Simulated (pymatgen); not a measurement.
# X-ray and neutron powder patterns of LiMnO₂

LiMnO₂, trigonal, space group R3̄m (No. 166), a = 3.022 Å and c = 14.650 Å (computed by DFT). The two patterns below are simulations from the same structure, for Cu Kα₁ radiation (1.5406 Å) and neutrons of 1.909 Å (without magnetic scattering). The axis d doesn’t depend on the wavelength, so lines of the same planes stand at the same place.

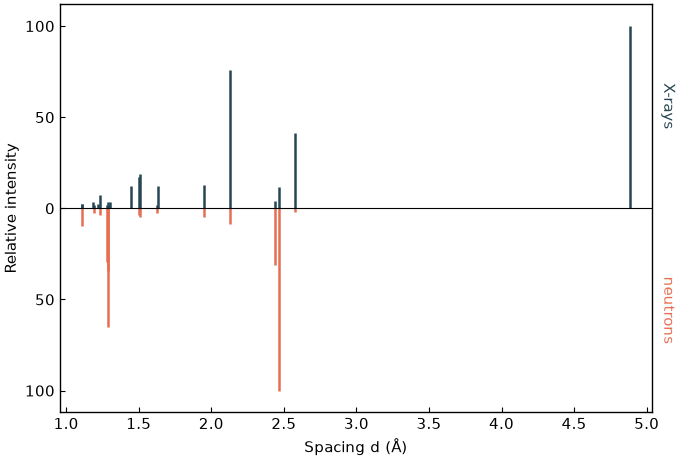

In the range that both cover, (003) (d = 4.883 Å) is the strongest line with X-rays and (012) (d = 2.465 Å) with neutrons. (012) goes from 12 % with X-rays to 100 % with neutrons. (104) goes from 76 % with X-rays to 8 % with neutrons. X-rays scatter from electrons, so Mn with 25 of them outweighs Li with 3, and the atoms' scattering falls off towards small d. Neutrons scatter from nuclei, without such a fall-off, and with scattering lengths that have nothing to do with the number of electrons: −3.7 fm for Mn, 5.8 fm for O and −1.9 fm for Li. The negative sign of Mn and Li means a phase opposite to that of the other nuclei. The X-ray pattern was computed with B factors of 1.1 to 1.9 Å², the neutron pattern with B factors of 0.3 to 0.5 Å². Both patterns are scaled to their strongest line in the range shown; lines under about 2 % are missing. Whether LiMnO₂ takes this structure at room conditions isn't tested here.

Run times and hardware (pymatgen, LiMnO2), all on 1 thread of Arm Neoverse V1, shared host:

| run | wall time |
| --- | --- |
| X-ray powder pattern | 1.6 s |
| neutron powder pattern | 1.6 s |
